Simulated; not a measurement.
# BN: electron bands

BN (space group P6₃/mmc, No. 194); a = 2.504 Å and c = 7.036 Å. These bands were computed with PBEsol (a plane-wave cutoff of 420 eV and 12 × 12 × 4 k-points). Dots are the computed points. Zero is the top of the valence band.

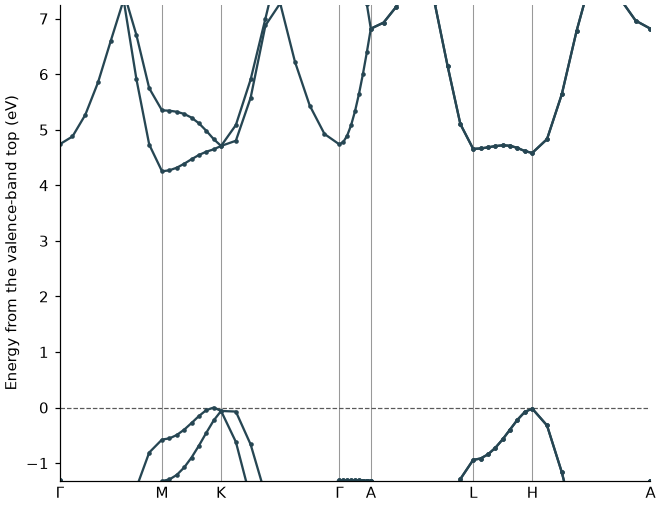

On the lines shown, the highest filled state is between K and M (about 12 % of the way from K), the lowest empty one at M. That makes an indirect gap of 4.25 eV. Vertical transitions start at 4.60 eV, at H. Gaps from PBEsol tend to fall short of measured ones, often by a third or more.

Run times and hardware (PBEsol, BN, 4 atoms, k-mesh 12×12×4, cutoff 420 eV), all on 4 threads of Intel Xeon Platinum 8259CL at 2.50GHz (Skylake/Cascade Lake), shared host:

| run | dense mesh | wall time |
| --- | --- | --- |
| SCF | – | 0.73 s |
| SCF, dense-mesh levels and bands, from a saved state | 24×24×8 | 2.1 s |
